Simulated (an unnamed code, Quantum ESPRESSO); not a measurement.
# ZrS2 (P-3m1): Raman and infrared activity, part 3 of 3

Wanted: vibrational spectra of ZrS2 (P-3m1) from linear and non-linear response.

Quantum ESPRESSO 8.0 development, patched; DFT LDA, scalar-relativistic, plane waves, PseudoDojo norm-conserving pseudopotentials.

So far, highest mode moved by the LO-TO term (cm⁻¹): step 9 (the LO-TO splitting (1 0 0)) 323; step 10 (q direction 0×0×1) 347. The relaxed cell has a = 3.596, c = 5.652 Å (conventional setting).

## (11) Modes along a direction of q (1 1 1)

Contents of dynmat.in:

```
&input
   fildyn = 'g.dyn'
   asr = 'crystal'
   fileig = 'dynmat.eig'
   q(1) = 1.0
   q(2) = 1.0
   q(3) = 1.0
/
```

Launch:

```bash
> dynmat.x -in dynmat.in > dynmat.out
```

The program printed:

```text
[banners, grids, parts of the stress and lines that vanish by symmetry left out]
[banner, memory and clock lines left out]
Program DYNMAT v.8.0dev

     Reading Dynamical Matrix from file g.dyn
     ...Force constants read
     ...epsilon and Z* read
     ...Raman cross sections read
     Acoustic Sum Rule: || Z*(ASR) - Z*(orig)|| =    6.871321E-02
     Acoustic Sum Rule: ||dyn(ASR) - dyn(orig)||=    7.795165E-06

     Polarizability (A^3 units)
     multiply by 0.216690 for Clausius-Mossotti correction (not under assume_isolated = 'mt')
        65.556251   -0.000000   -0.000000
         0.000000   65.556251    0.000000
        -0.000000   -0.000000   32.755643

     IR activities are in (D/A)^2/amu units
     Raman activities are in A^4/amu units
     multiply Raman by 0.002205 for Clausius-Mossotti correction (not under assume_isolated = 'mt')

# mode   [cm-1]    [THz]      IR          Raman   depol.fact
    1     -0.00   -0.0000    0.0000         0.0000    0.7500
    2     -0.00   -0.0000    0.0000         0.0000    0.0930
[...]
8    321.02    9.6241    0.0000      3481.8650    0.0129
    9    340.22   10.1996    8.5828         0.0000    0.0182

[end of the log left out, with the tail of the file of modes that dynmat.x writes under the same name]
```

This step gave:

```yaml
highest_mode_moved_by_the_lo_to_term: 340.2 cm⁻¹
```

Zone-centre frequencies as printed; negative means imaginary. Modes:

```csv
mode,frequency (cm⁻¹)
1,0
2,0
3,0
4,163.9
5,255.3
6,255.3
7,285.8
8,321
9,340.2
```

The field moves 2 modes; the highest of them now lies at 340 cm⁻¹, where the highest that moved away lay at 326.

## (12) Cross-check with the unnamed code

A second program on the same cell, potentials, cutoff and meshes tests the implementation of the phonon response, not its convergence. Its field response is summed in its own way. Its k mesh is centred on Γ.

This step: DFT LDA, scalar-relativistic, plane waves, PseudoDojo norm-conserving pseudopotentials (unnamed code).

Contents of input.yaml:

```yaml
crystal:
  lattice:
    - [3.5959300044, 0.0, 0.0]
    - [-1.7979650022, 3.114166734, 0.0]
    - [0.0, 0.0, 5.6521698883]
  atoms:
    - { symbol: Zr, position: [0.0, 0.0, 0.0] }
    - { symbol: S, position: [0.6666666667, 0.3333333333, 0.7431057266] }
    - { symbol: S, position: [0.3333333333, 0.6666666667, 0.2568942734] }
kpoints:
  mp_grid: { grid: [9, 9, 6] }
hamiltonian:
  xc: lda
  pseudopotentials: { kind: nc, accuracy: standard }
scf:
  occupations: { method: fixed }
output:
  eigenvalues: true
basis:
  ecutwfc: 952.399
phonons:
  method: dfpt
  dielectric: true
  rigid_motions: translations
  raman: true
```

Launch:

```bash
> dft run input.yaml --threads 8 --pin off --max-ram 16384MiB --backend cpu --events-out ev --progress --plain --runs-dir out
```

The program printed:

```text
Engine: dft, x86_64-unknown-linux-gnu
Pseudopotentials: kind: nc
Pseudopotential: Zr, nc, valence charge 12, recommended cutoff 952.398519 eV (normal), Zr.nc.paw (PseudoDojo's, or run here from an input of PseudoDojo's; its table is named by hamiltonian.pseudopotentials.accuracy)
Pseudopotential: S, nc, valence charge 6, recommended cutoff 734.707429 eV (normal), S.nc.paw (PseudoDojo's, or run here from an input of PseudoDojo's; its table is named by hamiltonian.pseudopotentials.accuracy)
Functional definition: SPW92
  exchange = slater_x
  correlation = pw_c
Crystal: 3 atoms, lattice volume = 63.295 Å³
Basis set: ecut = 952.399 eV, 4187 PW (Γ), exchange–correlation on 80×80×120 points (8 copies of the dense FFT grid, shifted against one another)
Bands: 16, of which v1, the nominal top of the filled ones, is band 12 counted from 1 (11 counted from 0)
Symmetry: 12 space group operations
k-points: 140 of 486 (irreducible under 2 space group operations, time reversal used)
Non-local potential: Zr, projectors of the file, l = 0: 2, l = 1: 2, l = 2: 2
Non-local potential: S, projectors of the file, l = 0: 2, l = 1: 2, l = 2: 2
Initial density: superposition of atomic densities (chi_scale 0.1, normalization cell, long waves kept (reshape's long-wave potential 0.04 eV rms))
Initial wavefunctions: pseudopotential atomic-orbital guess
Functional: x = slater, c = lda
SCF iter   1: F=—  HF=-1987.191166 eV  |F-HF|=—  |Δ(HF+E_count)|=         —  Δρ=5.49e-2  dr2=6.69e0  ethr=3.10e-3  ⟨swp⟩=5.4  Hψ=11016  notcnv=0  defer=271
preconditioner: auto → Resta (q_TF=auto, 2.321 Å⁻¹)  ε∞=7.2  [insulator: Δε(μ)=0.166 eV  Ē_g=7.503 eV  n_scr=22 (ndim 8)  ℏωp=18.7 eV  f_vac=0.000  ε∞_Penn≈7.2]
SCF iter   2: F=—  HF=-1985.965790 eV  |F-HF|=—  |Δ(HF+E_count)|=    1.23e0  Δρ=2.24e-2  dr2=7.29e-1  ethr=3.10e-3  ⟨swp⟩=3.3  Hψ=4931  notcnv=0  defer=242
SCF iter   3: F=—  HF=-1985.774620 eV  |F-HF|=—  |Δ(HF+E_count)|=   1.91e-1  Δρ=9.06e-3  dr2=1.15e-1  ethr=3.04e-3  ⟨swp⟩=2.0  Hψ=3237  notcnv=0  defer=241
SCF iter   4: F=—  HF=-1985.746295 eV  |F-HF|=—  |Δ(HF+E_count)|=   2.83e-2  Δρ=2.71e-3  dr2=6.05e-3  ethr=4.79e-4  ⟨swp⟩=2.0  Hψ=3354  notcnv=0  defer=276
SCF iter   5: F=—  HF=-1985.745712 eV  |F-HF|=—  |Δ(HF+E_count)|=   5.83e-4  Δρ=5.35e-4  dr2=1.96e-4  ethr=2.52e-5  ⟨swp⟩=2.4  Hψ=3427  notcnv=0  defer=276
SCF iter   6: F=—  HF=-1985.745797 eV  |F-HF|=—  |Δ(HF+E_count)|=   8.54e-5  Δρ=1.16e-4  dr2=7.03e-6  ethr=8.17e-7  ⟨swp⟩=2.6  Hψ=3939  notcnv=0  defer=276
SCF iter   7: F=—  HF=-1985.745804 eV  |F-HF|=—  |Δ(HF+E_count)|=   6.39e-6  Δρ=2.37e-5  dr2=4.25e-7  ethr=2.93e-8  ⟨swp⟩=2.4  Hψ=3564  notcnv=0  defer=172
SCF iter   8: F=—  HF=-1985.745845 eV  |F-HF|=—  |Δ(HF+E_count)|=   4.15e-5  Δρ=4.64e-6  dr2=1.14e-8  ethr=1.77e-9  ⟨swp⟩=2.4  Hψ=3038  notcnv=0  defer=117
SCF iter   9: F=—  HF=-1985.745845 eV  |F-HF|=—  |Δ(HF+E_count)|=   3.41e-9  Δρ=1.11e-6  dr2=7.05e-10  ethr=4.76e-11  ⟨swp⟩=2.5  Hψ=3552  notcnv=0  defer=117
SCF iter  10: F=-1985.745845 eV  HF=-1985.745845 eV  |F-HF|=9.09e-13  |Δ(HF+E_count)|=  9.66e-11  Δρ=1.19e-7  dr2=5.99e-12  ethr=1.00e-12  ⟨swp⟩=12.9  Hψ=17789  notcnv=0
SCF 1 converged in 10 iterations: F = -1985.745845 eV  dr2 = 5.99e-12
NSCF: frozen V_eff on 27 k-points
DFPT response loops at Γ: preconditioner auto → Resta (q_TF=auto, 2.321 Å⁻¹)  ε∞=10.9 (no band partly filled); β = 1.00, the filter's whole step (`scf.mixing.beta` (0.50) is not read by the response loops at its default; to damp them type it under 1.00, their step now; it binds the ground state too); Broyden in place of MSR1
── the response to a field inside a basis, on 12×12×8 k-points: an SCF that follows is theirs, and a resumed run solves both again ──
Bands: 13, of which v1, the nominal top of the filled ones, is band 12 counted from 1 (11 counted from 0)
k-points: 312
Initial density: handed on by an earlier stage of this run
Initial wavefunctions: pseudopotential atomic-orbital guess (no wavefunctions were taken with the density)
Eigensolver: Dense (312 Hₖ)
SCF iter   1: F=—  HF=-1985.743945 eV  |F-HF|=—  |Δ(HF+E_count)|=         —  Δρ=1.06e-4  dr2=5.89e-6  ethr=1.00e-1
preconditioner: auto → Resta (q_TF=auto, 2.321 Å⁻¹)  ε∞=9.7  [insulator: Δε(μ)=0.584 eV  Ē_g=6.323 eV  n_scr=22 (ndim 8)  ℏωp=18.7 eV  f_vac=0.004  ε∞_Penn≈9.7]
SCF iter   2: F=—  HF=-1985.743944 eV  |F-HF|=—  |Δ(HF+E_count)|=   8.26e-7  Δρ=4.93e-5  dr2=4.86e-7  ethr=2.45e-8
SCF iter   3: F=—  HF=-1985.743944 eV  |F-HF|=—  |Δ(HF+E_count)|=   6.24e-8  Δρ=1.67e-5  dr2=6.01e-8  ethr=2.03e-9
SCF iter   4: F=—  HF=-1985.743944 eV  |F-HF|=—  |Δ(HF+E_count)|=   1.40e-8  Δρ=1.51e-6  dr2=1.08e-9  ethr=2.50e-10
SCF iter   5: F=-1985.743944 eV  HF=-1985.743944 eV  |F-HF|=7.73e-12  |Δ(HF+E_count)|=  1.93e-10  Δρ=2.57e-7  dr2=4.15e-11  ethr=4.49e-12
SCF 1 converged in 5 iterations: F = -1985.743944 eV  dr2 = 4.15e-11
DFPT response loops at Γ: preconditioner auto → Resta (q_TF=auto, 2.321 Å⁻¹)  ε∞=10.1 (no band partly filled); β = 1.00, the filter's whole step (`scf.mixing.beta` (0.50) is not read by the response loops at its default; to damp them type it under 1.00, their step now; it binds the ground state too); Broyden in place of MSR1
DFPT response loops at Γ: mixed as the last ones told, above
WARN: field response: ε∞ stands inside a basis, on 12×12×8 points; the force constants stand on the 9×9×6 k-mesh, whose period is 12.52 times the interband length at k = (0.0000, 0.0000, 0.1667), direct gap 1.575 eV, under 14: take them and everything formed from them as unconverged, and compare with a denser kpoints.mp_grid
SCF converged after 10 iterations
Free energy (F): -1985.745845 eV
Harris-Foulkes:  -1985.745845 eV  (|F-HF|=9.09e-13)
Internal energy: -1985.745845 eV  (E = F + TS)
E sigma→0 (E₀):  -1985.745845 eV
Fermi energy:    8.122287 eV
--- Per-component energies (eV) ---
  E_band       = -145.448564
  E_kinetic    = 601.154455
  E_local      = -1393.046231  (includes V_loc(G=0)·N_el)
  E_nonlocal   = 227.637202
  E_hartree    = 405.538753
  E_xc         = -444.828881
  E_vxc        = -392.271495  (∫ρ·V_xc dr)
  E_ewald      = -1382.201142
  E_smearing   = -0.000000  (= −TS)
  E_closure    = 0.000000  (closes the sum)
  Σ components = -1985.745845   (vs F -1985.745845, Δ=0.00e0)
--- Band table (eV; the first three rows and the last of 140) ---
  k-point 0: bands = [... 8 lower, 5.0247, 7.8829, 7.8829, 8.1223, 9.4126, 9.4126, 10.0984, 12.7578]
  k-point 1: bands = [... 8 lower, 5.0407, 7.5535, 7.8230, 7.8230, 9.3977, 9.3977, 10.3118, 12.9010]
  k-point 2: bands = [... 8 lower, 5.0739, 6.4848, 7.7071, 7.7071, 9.3668, 9.3668, 10.5153, 13.2080]
  k-point 139: bands = [... 8 lower, 5.5771, 5.5790, 6.0138, 6.7952, 9.9601, 10.0961, 11.5039, 12.7926]
--- Phonons (Γ-DFPT): 4 representative perturbations + reference, on 140 of 486 k-points (Σ response iterations 12) ---
  k mesh reduced under 2 symmetry operations, with k and −k counted as one. Each operation leaves every solved perturbation unchanged. A smaller set is not considered because the run solves the response to a homogeneous field
  ASR residual: 1.203e-4 → 0.000e0 eV/Å²; symmetrization residual: 1.231e-5 eV/Å²
  ASR residual per site (eV/Å²): 1.20e-4 6.54e-5 6.54e-5
  Γ frequencies (cm⁻¹): 0.00 0.00 0.00 163.87 163.87 255.35 255.35 321.02 326.22
  ε∞ (high-frequency dielectric tensor):
       13.170783    -0.000000     0.000000
       -0.000000    13.170783     0.000000
        0.000000     0.000000     7.479135
  ε⁰ (static dielectric tensor: ions relaxed, cell fixed):
       51.480957     0.000000    -0.000000
        0.000000    51.480957     0.000000
       -0.000000     0.000000     8.437899
  ε⁰ − ε∞ (ionic part):
       38.310173     0.000000    -0.000000
        0.000000    38.310173     0.000000
       -0.000000     0.000000     0.958764
  softest optical mode at Γ: 163.87 cm⁻¹; the repairs (sum rule, projections) moved no ω² at Γ by more than (1.22 cm⁻¹)²
  Born effective charges Z* (e; rows j = field, columns β = displacement):
    site 0:
         7.05901    0.00000   -0.00000
         0.00000    7.05901   -0.00000
        -0.00000   -0.00000    2.22304
    site 1:
        -3.52950   -0.00000    0.00000
        -0.00000   -3.52950    0.00000
         0.00000    0.00000   -1.11152
    site 2:
        -3.52950   -0.00000   -0.00000
        -0.00000   -3.52950    0.00000
         0.00000    0.00000   -1.11152
  Z* charge neutrality: 7.948e-4 e pre-enforcement
  solved inside a basis spanned on kpoints, on 12×12×8 k-points transformed towards the longest dipole: ε∞ is read to err by 5.2e-2, Z* by 5.1e-2 e (field_mesh: kpoints solves on kpoints); Z* is corrected for what the basis lacks
  Raman tensors (in the event stream and the table raman_tensors.tsv): an entry may err by 2.6e-1 Å², one of the second-order susceptibility by 4.5e-19 pm/V (basis, points and sum rule); their sum over the sites missed zero by 1.421e-14 Å² ahead of its enforcement
  optical modes at Γ without the LO–TO term, one row a degenerate level:
      ω (cm⁻¹)  modes    IR ((D/Å)²/amu)  static Raman (Å⁴/amu)  depolarisation
        163.87      2            61.0626                 0.0000               —
        255.35      2             0.0000               182.7759           0.750
        321.02      1             0.0000              3832.1535           0.007
        326.22      1             3.0280                 0.0000               —
  optical modes at Γ + LO–TO along q̂ = [1.0000, 0.0000, 0.0000]:
      ω (cm⁻¹)  modes    IR ((D/Å)²/amu)  static Raman (Å⁴/amu)  depolarisation
        163.87      1            30.5313                 0.0000               —
        255.35      2             0.0000               182.7759           0.750
        321.02      1             0.0000              3832.1535           0.007
        323.99      1            30.5313                 0.0000               —
        326.22      1             3.0280                 0.0000               —
  optical modes at Γ + LO–TO along q̂ = [0.0000, 1.0000, 0.0000]:
      ω (cm⁻¹)  modes    IR ((D/Å)²/amu)  static Raman (Å⁴/amu)  depolarisation
        163.87      1            30.5313                 0.0000               —
        255.35      2             0.0000               182.7759           0.750
        321.02      1             0.0000              3832.1535           0.007
        323.99      1            30.5313                 0.0000               —
        326.22      1             3.0280                 0.0000               —
  optical modes at Γ + LO–TO along q̂ = [0.0000, 0.0000, 1.0000]:
      ω (cm⁻¹)  modes    IR ((D/Å)²/amu)  static Raman (Å⁴/amu)  depolarisation
        163.87      2            61.0626                 0.0000               —
        255.35      2             0.0000               182.7759           0.750
        321.02      1             0.0000              3832.1535           0.007
        346.50      1             3.0280                 0.0000               —
```

The job ended after 5.8 min (8 threads; peak memory 3.3 GiB).

This step gave:

| Quantity | Value |
| --- | --- |
| sum-rule residual before enforcement | 1.20e-4 eV/Å² |
| miss of the charge sum rule | 7.95e-4 e |
| estimated error of the dielectric tensor | 0.05206 |
| estimated error of the Born charges | 0.05066 e |
| mean high-frequency dielectric constant | 11.27 |
| largest Born charge in size (third of the trace) | 5.447 e |
| mean static dielectric constant | 37.13 |
| highest mode moved by the LO-TO term | 346.5 cm⁻¹ |

Transverse modes. Infrared lines, with heights relative to the strongest:

```csv
position (cm⁻¹),label,"IR intensity ((D/Å)²/amu), degenerate modes summed, relative"
164,Eu,100
255,Eg,0.0
321,A1g,0.0
326,A2u,5.0
```

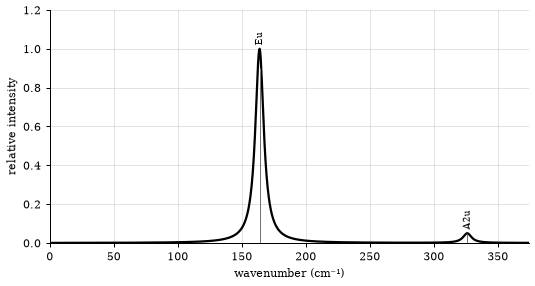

The infrared spectrum, broadened with Lorentzians of width 8 cm⁻¹; bars mark the lines.

Activity x (w_L - w)^4 (n + 1)/w, 532 nm, 300 K. Lines of the Raman spectrum (strongest = 100):

```csv
position (cm⁻¹),label,"Stokes intensity, strongest 100"
164,Eu,0.0
255,Eg,6.8
321,A1g,100
326,A2u,0.0
```

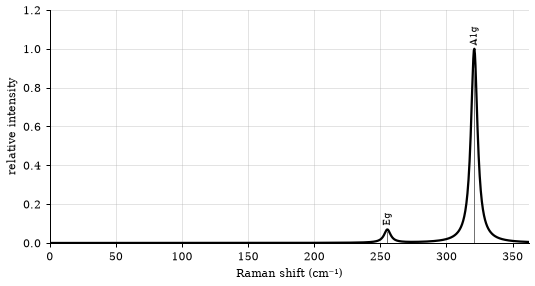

The Raman spectrum, broadened with Lorentzians of width 6 cm⁻¹; bars mark the lines.

The log warns that the force constants on this k mesh are to be taken as unconverged.

## (13) Side by side: QE PseudoDojo and the unnamed code, PseudoDojo

Numbers from this step:

```
root-mean-square difference : 0.01 cm⁻¹
largest difference          : 0.01 cm⁻¹
```

Frequencies side by side, by row:

```csv
q (reciprocal lattice),mode,QE PseudoDojo (cm⁻¹),"unnamed code, PseudoDojo (cm⁻¹)"
0 0 0,1,0,0
0 0 0,2,0,0
0 0 0,3,0,0
0 0 0,4,163.9,163.9
0 0 0,5,163.9,163.9
0 0 0,6,255.3,255.3
0 0 0,7,255.3,255.3
0 0 0,8,321,321
0 0 0,9,326.2,326.2
```

The two runs side by side. Further quantities:

```csv
quantity,QE PseudoDojo,"unnamed code, PseudoDojo"
mean ε∞,11.85,11.27
"largest Born charge in size (e; the first before, the second after the charge sum rule)",5.567,5.447
summed IR intensity ((D/Å)²/amu),67.68,64.09
summed Raman activity (Å⁴/amu),3663,4015
```

At the zone centre the largest difference (acoustic modes at Γ apart) is 0.003 % of the highest mode; the summed Raman activity differs by 8.8 %.

## (14) What came out

```json
{
  "space group after relaxation": "P-3m1",
  "volume per atom": "21.1 Å³",
  "gap on the k-mesh": "0.506 eV",
  "highest optical zone-centre mode (no LO-TO term)": "326.2 cm⁻¹",
  "lowest optical zone-centre mode": "163.9 cm⁻¹",
  "highest mode moved by the LO-TO term (probably not converged in the k mesh)": "346.6 cm⁻¹",
  "mean high-frequency dielectric constant (probably not converged in the k mesh)": "11.8",
  "largest Born charge in size (third of the trace) (probably not converged in the k mesh)": "5.57 e",
  "mean static dielectric constant (probably not converged in the k mesh)": "39.2",
  "imaginary optical modes at the zone centre (no q mesh in this session)": "none",
  "largest difference from the unnamed code, PseudoDojo": "0.01 cm⁻¹"
}
```

**Reading.** The largest Raman activity of ZrS2 (P-3m1) lies at 321 cm⁻¹ and the strongest infrared line at 164 cm⁻¹ (transverse modes). At the LDA level the optical modes of ZrS2 (P-3m1) at the zone centre (no LO-TO term) run from 164 to 326 cm⁻¹. Along the directions run, the highest mode that the macroscopic field moves lies at 347 cm⁻¹. Lattice motion raises the mean dielectric constant from 11.84 to 39.20. The Born charges miss their sum rule by 0.084 e, a sign that the k mesh or the cutoff is short for the field response. The Raman intensities rest on static tensors of the transverse modes; green light lies near or above this gap, where resonance changes them. ε∞, the Born charges and what follows from them are probably not converged in the k mesh. Of the 6 optical modes, 3 are infrared active alone and 3 are Raman active alone; inversion symmetry keeps the two sets apart. QE PseudoDojo and the unnamed code, PseudoDojo agree to 0.01 cm⁻¹ (0.003 % of the highest mode compared) on all solved modes but the acoustic ones at Γ, without the LO-TO term. The mean ε∞ is 11.85 against 11.27: the first is summed on the ground state's k mesh, while the unnamed code refines the mesh of its field response. These are harmonic frequencies at zero temperature: anharmonic shifts and linewidths and thermal expansion are left out. The unnamed code's log warns that force constants on this k mesh are to be taken as unconverged, an error that the frequencies of both programs share. The build is a development version in which the Raman tensors of release 7.5 are mended; dynmat.x leaves out the electro-optic term of LO lines. The structure comes from a database and need not be the phase that is stable at ambient conditions.

Comparison with the measured values:

| quantity | measured | LDA PseudoDojo norm-conserving, Quantum ESPRESSO |
| --- | --- | --- |
| lattice constant a (Å) | 3.663 | 3.596 (-1.8 %) |
| lattice constant c (Å) | 5.821 | 5.652 (-2.9 %) |
| band gap (gap on the k-mesh) (eV) | 1.68 | 0.51 (-1.17 eV) |
| Raman mode, Eg in-plane (cm⁻¹) | 248.8 | 255 (+2.6 %) |
| Raman mode, A1g out-of-plane (cm⁻¹) | 332.7 | 321 (-3.5 %) |

Measured values from arxiv:2212.01429 (2022), arxiv:2210.12074 (2022) and pmc:11193816 (2024).

Verdict: The lattice constant a is off by -1.8 %: a clear miss. The lattice constant c is off by -2.9 %: a clear miss. The band gap is off by -1.17 eV. Local and semilocal functionals usually give gaps below the measured ones. The computed gap is read on a k-mesh, which can miss the band edges. Zero-point and thermal motion shift the measured gap. The Raman mode is off by +2.6 %: good agreement. The Raman mode is off by -3.5 %: fair agreement. The grades are ours: good and fair within 0.7 and 1.5 % for the lattice constant a, 0.8 and 2 % for the lattice constant c and 3 and 7 % for the Raman mode. For lattice constants and Raman mode the calculation has a static lattice, without zero-point motion or thermal expansion. Limits of convergence are named above.

[Host names and launcher messages were left out of these logs when they were recorded.]

[Logs are printed without paths, hosts, clocks, repeated set-up lines and the standing remarks that a program may print on its own settings, such as how far it seeks lower states.]

[Hosts, paths, dates, database ids (printed as entryN), source tags and the programs' standing remarks are cut or masked in the printed files.]
